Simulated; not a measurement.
Geometry relaxation, with input and output: AlN (part 1 of 3)

- system: AlN (P1, 36 atoms in the cell)
- method: DFT PBEsol, scalar-relativistic, plane waves, PAW, no spin polarisation

The structure derives from a Materials Project entry. It belongs to a series of runs on one base structure; here: the perfect supercell shaken and relaxed.

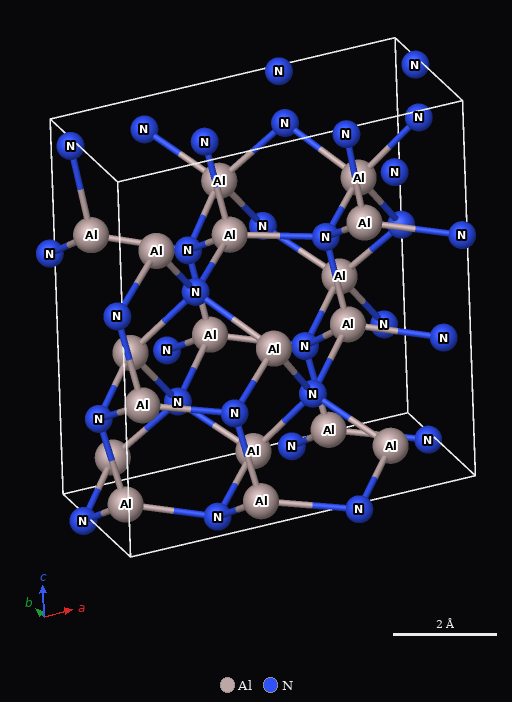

The starting structure (ball-and-stick view of the cell of the calculation, seen slightly off an axis). An atom can appear more than once, as a periodic image. Near neighbours in the periodic cell (some may lie outside the picture): Al has 4 N at 1.72 to 2.01 Å; N has 4 Al at 1.72 to 2.01 Å.

Results in brief:

```csv
quantity,value
outcome,converged
space group (tolerance 0.01 Å),P1 (1) → P6₃mc (186)
electrons treated,144
free energy,−16307.2385 eV
Fermi energy,9.395 eV
gap on the k-point mesh,5.15 eV
final volume,376.61 Å³
largest force (length of the vector) at the end,under 0.001 eV/Å
final cell,"a = 7.343 Å, b = 7.343 Å, c = 7.343 Å, α = 79.00°, β = 79.00°, γ = 79.00°"
hardware,"8 threads of Arm Neoverse V1, 112 GiB of memory available, shared host"
wall time,18 s (CPU time 2.3 min)
peak memory,1 GiB
```

Input file:
```yaml
crystal:
  lattice:
    - [4.6706711409, 2.6966132405, -4.9836450386]
    - [0.0, -5.393226481, -4.9836450386]
    - [-4.6706711409, 2.6966132405, -4.9836450386]
  atoms:
    - { symbol: Al, position: [0.0636087715, 0.3859314106, 0.0615370552] }
    - { symbol: Al, position: [0.057666126, 0.0474208871, 0.383931551] }
    - { symbol: Al, position: [0.3915849145, 0.396457232, 0.7080000173] }
    - { symbol: Al, position: [0.7219175441, 0.3928313967, 0.3978575425] }
    - { symbol: Al, position: [0.390936987, 0.0537558124, 0.0549407668] }
    - { symbol: Al, position: [0.0544355532, 0.7239197593, 0.7249329525] }
    - { symbol: Al, position: [0.3870620277, 0.7259226195, 0.3870981555] }
    - { symbol: Al, position: [0.7176607126, 0.0636647461, 0.7254858598] }
    - { symbol: Al, position: [0.7189931389, 0.7272262643, 0.0612177572] }
    - { symbol: Al, position: [0.77903027, 0.1063340396, 0.1098033852] }
    - { symbol: Al, position: [0.7757602128, 0.7819237505, 0.4486569188] }
    - { symbol: Al, position: [0.1251261745, 0.1091642358, 0.7706642738] }
    - { symbol: Al, position: [0.452640733, 0.1052491249, 0.4398331017] }
    - { symbol: Al, position: [0.10458773, 0.7764247663, 0.1122045494] }
    - { symbol: Al, position: [0.7751436066, 0.4343909388, 0.7705568449] }
    - { symbol: Al, position: [0.102789658, 0.440725837, 0.447898029] }
    - { symbol: Al, position: [0.4370014795, 0.7698781266, 0.7792332212] }
    - { symbol: Al, position: [0.4476114545, 0.4453178245, 0.1105852968] }
    - { symbol: "N", position: [0.9221031355, 0.2640928971, 0.9277112449] }
    - { symbol: "N", position: [0.927534243, 0.9316381575, 0.2626795129] }
    - { symbol: "N", position: [0.2614942119, 0.2564714432, 0.6071297343] }
    - { symbol: "N", position: [0.5907879184, 0.2674029719, 0.2622471879] }
    - { symbol: "N", position: [0.2578534977, 0.9348786401, 0.9273275689] }
    - { symbol: "N", position: [0.9234295746, 0.5964640897, 0.585754974] }
    - { symbol: "N", position: [0.2621599229, 0.5890181882, 0.2588705666] }
    - { symbol: "N", position: [0.5876566371, 0.9270896115, 0.5998936065] }
    - { symbol: "N", position: [0.5995801948, 0.5978550538, 0.9268079126] }
    - { symbol: "N", position: [0.9823448556, 0.3200525084, 0.3182466544] }
    - { symbol: "N", position: [0.9815157186, 0.9778821086, 0.6490986205] }
    - { symbol: "N", position: [0.3143094677, 0.3195546539, 0.9857356582] }
    - { symbol: "N", position: [0.6540541751, 0.324133919, 0.6572698851] }
    - { symbol: "N", position: [0.3117243628, 0.9914998175, 0.3168718348] }
    - { symbol: "N", position: [0.9892433825, 0.6454761306, 0.9900859784] }
    - { symbol: "N", position: [0.3167105966, 0.6434789047, 0.6410132124] }
    - { symbol: "N", position: [0.6595080109, 0.9827015428, 0.9872168173] }
    - { symbol: "N", position: [0.6451418266, 0.6521557474, 0.3130646711] }
basis:
  ecutwfc: 420
  xc_grid: 2
kpoints:
  mp_grid: { grid: [2, 2, 2], shift: [0.5, 0.5, 0.5] }
hamiltonian:
  xc: pbesol
scf:
  occupations: { method: gaussian, width: 0.02 }
output:
  forces: true
  stress: false
  eigenvalues: true
relax:
  adjacent_minimum: "off"
  f_tol: 0.03
  max_steps: 25
```

Launch command:
```bash
dft run input.yaml --threads 8 --pin off --max-ram 16384MiB --backend cpu --events-out ev --progress --plain --runs-dir out
```

The program's output:
```
Engine: dft, aarch64-unknown-linux-gnu
Pseudopotentials: kind: paw
Pseudopotential: Al, paw, valence charge 3, recommended cutoff 420 eV (normal), Al.paw
Pseudopotential: N, paw, valence charge 5, recommended cutoff 420 eV (normal), N.paw
Functional definition: PBEsol
  exchange = pbesol_x
  correlation = pbesol_c
Crystal: 36 atoms, lattice volume = 376.614 Å³
Basis set: ecut = 420 eV, 7361 PW (Γ), exchange–correlation on 100×100×100 points (8 copies of the dense FFT grid, shifted against one another)
Bands: 108, of which v1, the nominal top of the filled ones, is band 72 counted from 1 (71 counted from 0)
Symmetry: 1 space group operations
Space group: P1 (ITA 1), of the structure as read, at distance tolerance 7.2e-5 Å
k-points: 4 of 8 (time reversal used)
Non-local potential: Al, projectors of the file, l = 0: 2, l = 1: 2, l = 2: 1
Non-local potential: N, projectors of the file, l = 0: 2, l = 1: 2, l = 2: 1
PAW form: soft (Blöchl's): semilocal exchange-correlation on the pseudo side does not see the compensation charge
PAW frozen core: Al, regenerated for the run's functional, and the local potential with it (the file was generated under x = pbe(κ = 0.804, μ = 0.2195149727645171), c = pbe(β = 0.06672455060314922))
PAW frozen core: N, regenerated for the run's functional, and the local potential with it (the file was generated under x = pbe(κ = 0.804, μ = 0.2195149727645171), c = pbe(β = 0.06672455060314922))
PAW one-centre angular grid: Al, 110 points (default); XC on 64 Gauss nodes
PAW one-centre angular grid: N, 110 points (default); XC on 64 Gauss nodes
Initial density: superposition of atomic densities (neutral atoms: chi_scale 0, normalization atom), corrected by the library's trained network
Initial wavefunctions: pseudopotential atomic-orbital guess
Functional: x = pbesol(κ = 0.804, μ = 0.12345679012345678), c = pbesol(β = 0.046)
SCF iter   1: F=—  HF=-16305.601981 eV  |F-HF|=—  |Δ(HF+E_count)|=         —  Δρ=1.02e-2  dr2=4.18e-1  ethr=1.77e-3  ⟨swp⟩=6.0  Hψ=1980  notcnv=0  defer=61
preconditioner: auto → Resta (q_TF=auto, 2.324 Å⁻¹)  ε∞=4.2  [insulator: Δε(μ)=4.805 eV  Ē_g=12.907 eV  σ=0.020 eV  W_gap=1.00  n_scr=86 (ndim 8)  ℏωp=23.0 eV  f_vac=0.000  D(μ)=0.00/eV (n_scr^D=0)  ε∞_Penn≈4.2]
SCF iter   2: F=—  HF=-16305.477767 eV  |F-HF|=—  |Δ(HF+E_count)|=   1.24e-1  Δρ=1.58e-3  dr2=7.67e-3  ethr=2.90e-4  ⟨swp⟩=2.0  Hψ=701  notcnv=0  defer=116
SCF iter   3: F=—  HF=-16305.477169 eV  |F-HF|=—  |Δ(HF+E_count)|=   5.98e-4  Δρ=8.59e-4  dr2=2.10e-3  ethr=5.32e-6  ⟨swp⟩=1.2  Hψ=365  notcnv=0  defer=116
SCF iter   4: F=—  HF=-16305.477049 eV  |F-HF|=—  |Δ(HF+E_count)|=   1.19e-4  Δρ=1.41e-4  dr2=6.61e-5  ethr=1.46e-6  ⟨swp⟩=2.0  Hψ=594  notcnv=0  defer=116
iter 5 did not close the SCF: its close was put off for the readings that it lacked (scf_convergence_deferred on its scf_iter line)
SCF iter   5: F=-16305.477047 eV  HF=-16305.477048 eV  |F-HF|=8.28e-7  |Δ(HF+E_count)|=   1.77e-6  Δρ=5.53e-5  dr2=1.03e-5  ethr=4.59e-8  ⟨swp⟩=2.0  Hψ=561  notcnv=0  defer=116
SCF iter   6: F=-16305.477050 eV  HF=-16305.477050 eV  |F-HF|=4.13e-8  |Δ(HF+E_count)|=   2.39e-6  Δρ=1.35e-5  dr2=6.61e-7  ethr=7.16e-9  ⟨swp⟩=13.0  Hψ=2425  notcnv=0
SCF 1 converged in 6 iterations: F = -16305.477050 eV  dr2 = 6.61e-7
  greatest PAW one-centre occupation: 0.793 electrons in one spin orbital (limit 2), on the N atom at site 30 (counted from 0), in its partial waves of l = 0
relax step   1: F+E_penalty+E_count = -16305.47705002 eV  Δ(F+E_penalty+E_count) = +0.000e0 eV  max|allowed force component| = 4.395e0 eV/Å  Δτ_max = 0.0000 Å  (6 SCF iters, dr2 threshold 2.25e-5 eV, accepted)
Initial density: handed on by an earlier stage of this run
Initial wavefunctions: those handed on with the density
iter 1 solved again at ethr=1.27e-4 eV; its pass at ethr=3.10e-3 eV (dr2=1.83e-1 eV) is discarded
SCF iter   1: F=—  HF=-16306.694189 eV  |F-HF|=—  |Δ(HF+E_count)|=         —  Δρ=6.37e-3  dr2=1.84e-1  ethr=1.27e-4  ⟨swp⟩=1.5  Hψ=1538  notcnv=0  defer=117
preconditioner: auto → Resta (q_TF=auto, 2.324 Å⁻¹)  ε∞=4.1  [insulator: Δε(μ)=5.091 eV  Ē_g=13.001 eV  σ=0.020 eV  W_gap=1.00  n_scr=86 (ndim 8)  ℏωp=23.0 eV  f_vac=0.000  D(μ)=0.00/eV (n_scr^D=0)  ε∞_Penn≈4.1]
SCF iter   2: F=—  HF=-16306.644719 eV  |F-HF|=—  |Δ(HF+E_count)|=   4.95e-2  Δρ=2.86e-3  dr2=4.16e-2  ethr=1.27e-4  ⟨swp⟩=2.5  Hψ=548  notcnv=0  defer=117
SCF iter   3: F=—  HF=-16306.632587 eV  |F-HF|=—  |Δ(HF+E_count)|=   1.21e-2  Δρ=1.24e-3  dr2=5.54e-3  ethr=2.89e-5  ⟨swp⟩=2.2  Hψ=594  notcnv=0  defer=117
SCF iter   4: F=—  HF=-16306.631222 eV  |F-HF|=—  |Δ(HF+E_count)|=   1.36e-3  Δρ=2.71e-4  dr2=3.12e-4  ethr=3.84e-6  ⟨swp⟩=2.0  Hψ=616  notcnv=0  defer=117
SCF iter   5: F=-16306.631144 eV  HF=-16306.631165 eV  |F-HF|=2.03e-5  |Δ(HF+E_count)|=   5.74e-5  Δρ=8.06e-5  dr2=2.75e-5  ethr=6.94e-8  ⟨swp⟩=13.0  Hψ=2332  notcnv=0
SCF 2 converged in 5 iterations: F = -16306.631144 eV  dr2 = 2.75e-5
  greatest PAW one-centre occupation: 0.789 electrons in one spin orbital (limit 2), on the N atom at site 30 (counted from 0), in its partial waves of l = 0
relax step   2: F+E_penalty+E_count = -16306.63114449 eV  Δ(F+E_penalty+E_count) = -1.154e0 eV  max|allowed force component| = 2.279e0 eV/Å  Δτ_max = 0.0651 Å  (5 SCF iters, dr2 threshold 1.00e-4 eV, accepted)
SCF iter   1: F=—  HF=-16307.344136 eV  |F-HF|=—  |Δ(HF+E_count)|=         —  Δρ=7.97e-3  dr2=2.81e-1  ethr=1.25e-3  ⟨swp⟩=4.0  Hψ=1058  notcnv=0  defer=117
preconditioner: auto → Resta (q_TF=auto, 2.324 Å⁻¹)  ε∞=4.1  [insulator: Δε(μ)=5.141 eV  Ē_g=13.010 eV  σ=0.020 eV  W_gap=1.00  n_scr=86 (ndim 8)  ℏωp=23.0 eV  f_vac=0.000  D(μ)=0.00/eV (n_scr^D=0)  ε∞_Penn≈4.1]
SCF iter   2: F=—  HF=-16307.259236 eV  |F-HF|=—  |Δ(HF+E_count)|=   8.49e-2  Δρ=3.48e-3  dr2=5.69e-2  ethr=1.95e-4  ⟨swp⟩=3.0  Hψ=743  notcnv=0  defer=117
SCF iter   3: F=—  HF=-16307.240056 eV  |F-HF|=—  |Δ(HF+E_count)|=   1.92e-2  Δρ=1.37e-3  dr2=6.50e-3  ethr=3.95e-5  ⟨swp⟩=2.0  Hψ=558  notcnv=0  defer=117
SCF iter   4: F=—  HF=-16307.238479 eV  |F-HF|=—  |Δ(HF+E_count)|=   1.58e-3  Δρ=3.24e-4  dr2=3.07e-4  ethr=4.52e-6  ⟨swp⟩=2.2  Hψ=570  notcnv=0  defer=117
SCF iter   5: F=-16307.238424 eV  HF=-16307.238434 eV  |F-HF|=9.87e-6  |Δ(HF+E_count)|=   4.54e-5  Δρ=5.95e-5  dr2=1.58e-5  ethr=6.94e-8  ⟨swp⟩=13.8  Hψ=2488  notcnv=0
SCF 3 converged in 5 iterations: F = -16307.238424 eV  dr2 = 1.58e-5
  greatest PAW one-centre occupation: 0.785 electrons in one spin orbital (limit 2), on the N atom at site 30 (counted from 0), in its partial waves of l = 0
relax step   3: F+E_penalty+E_count = -16307.23842391 eV  Δ(F+E_penalty+E_count) = -6.073e-1 eV  max|allowed force component| = 3.569e-2 eV/Å  Δτ_max = 0.0720 Å  (5 SCF iters, dr2 threshold 1.00e-4 eV, accepted)
iter 1 solved again at ethr=1.10e-8 eV; its pass at ethr=3.10e-3 eV (dr2=1.59e-5 eV) is discarded
SCF iter   1: F=—  HF=-16307.238524 eV  |F-HF|=—  |Δ(HF+E_count)|=         —  Δρ=5.96e-5  dr2=1.59e-5  ethr=1.10e-8  ⟨swp⟩=1.0  Hψ=1032  notcnv=0
preconditioner: auto → Resta (q_TF=auto, 2.324 Å⁻¹)  ε∞=4.1  [insulator: Δε(μ)=5.148 eV  Ē_g=13.009 eV  σ=0.020 eV  W_gap=1.00  n_scr=86 (ndim 8)  ℏωp=23.0 eV  f_vac=0.000  D(μ)=0.00/eV (n_scr^D=0)  ε∞_Penn≈4.1]
SCF iter   2: F=—  HF=-16307.238431 eV  |F-HF|=—  |Δ(HF+E_count)|=   9.26e-5  Δρ=2.45e-5  dr2=3.19e-6  ethr=1.10e-8  ⟨swp⟩=2.5  Hψ=581  notcnv=0
SCF iter   3: F=—  HF=-16307.238431 eV  |F-HF|=—  |Δ(HF+E_count)|=   1.98e-7  Δρ=1.40e-5  dr2=1.12e-6  ethr=2.21e-9  ⟨swp⟩=1.0  Hψ=315  notcnv=0
SCF iter   4: F=-16307.238431 eV  HF=-16307.238431 eV  |F-HF|=1.37e-8  |Δ(HF+E_count)|=   1.13e-7  Δρ=2.39e-6  dr2=2.05e-8  ethr=6.94e-11  ⟨swp⟩=6.0  Hψ=1727  notcnv=0
SCF 4 converged in 4 iterations: F = -16307.238431 eV  dr2 = 2.05e-8
relax step   4: F+E_penalty+E_count = -16307.23843098 eV  Δ(F+E_penalty+E_count) = -7.067e-6 eV  max|allowed force component| = 3.537e-2 eV/Å  Δτ_max = 0.0000 Å  (4 SCF iters, accepted)
SCF iter   1: F=—  HF=-16307.238320 eV  |F-HF|=—  |Δ(HF+E_count)|=         —  Δρ=9.54e-5  dr2=3.97e-5  ethr=3.96e-7  ⟨swp⟩=2.2  Hψ=841  notcnv=0  defer=87
preconditioner: auto → Resta (q_TF=auto, 2.324 Å⁻¹)  ε∞=4.1  [insulator: Δε(μ)=5.147 eV  Ē_g=13.009 eV  σ=0.020 eV  W_gap=1.00  n_scr=86 (ndim 8)  ℏωp=23.0 eV  f_vac=0.000  D(μ)=0.00/eV (n_scr^D=0)  ε∞_Penn≈4.1]
SCF iter   2: F=—  HF=-16307.238514 eV  |F-HF|=—  |Δ(HF+E_count)|=   1.94e-4  Δρ=4.51e-5  dr2=9.11e-6  ethr=2.76e-8  ⟨swp⟩=2.2  Hψ=777  notcnv=0  defer=92
SCF iter   3: F=—  HF=-16307.238511 eV  |F-HF|=—  |Δ(HF+E_count)|=   2.97e-6  Δρ=1.84e-5  dr2=1.18e-6  ethr=6.33e-9  ⟨swp⟩=2.0  Hψ=539  notcnv=0  defer=92
SCF iter   4: F=-16307.238511 eV  HF=-16307.238511 eV  |F-HF|=1.56e-8  |Δ(HF+E_count)|=   2.81e-7  Δρ=4.20e-6  dr2=5.17e-8  ethr=6.94e-11  ⟨swp⟩=8.2  Hψ=1944  notcnv=0
SCF 5 converged in 4 iterations: F = -16307.238511 eV  dr2 = 5.17e-8
  greatest PAW one-centre occupation: 0.785 electrons in one spin orbital (limit 2), on the N atom at site 34 (counted from 0), in its partial waves of l = 0
relax step   5: F+E_penalty+E_count = -16307.23851067 eV  Δ(F+E_penalty+E_count) = -7.969e-5 eV  max|allowed force component| = 3.582e-4 eV/Å  Δτ_max = 0.0016 Å  (4 SCF iters, accepted)
```

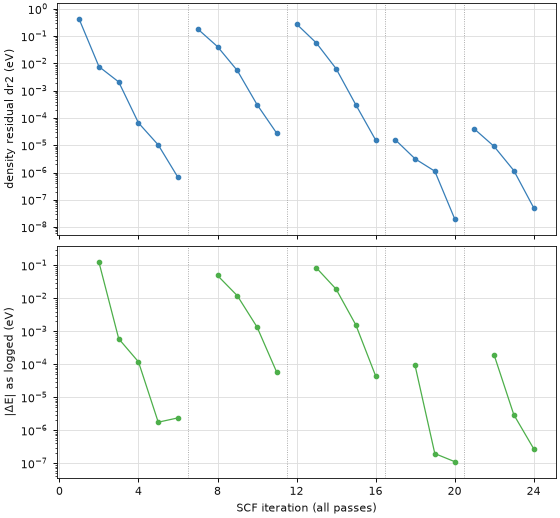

Convergence of the self-consistent field: density residual dr2 and size of the energy change against the SCF iteration. The dotted lines part the SCF passes of the relaxation: geometry steps, rejected trials and re-solves on a re-selected basis. The 5 passes take 4 to 6 iterations each, 24 in all.

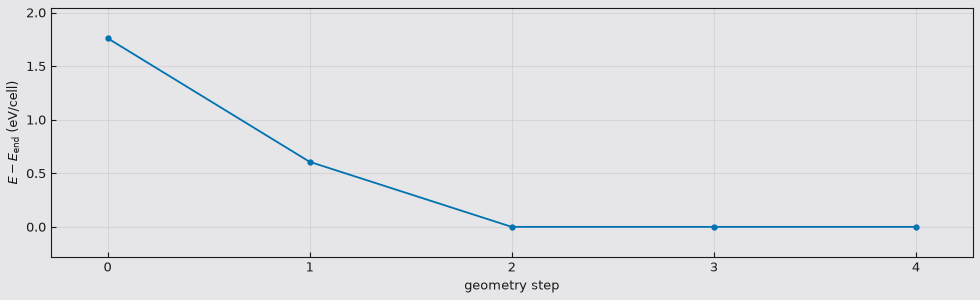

Progress of the relaxation, step by step (the first geometry is step 0 here and step 1 in the log).
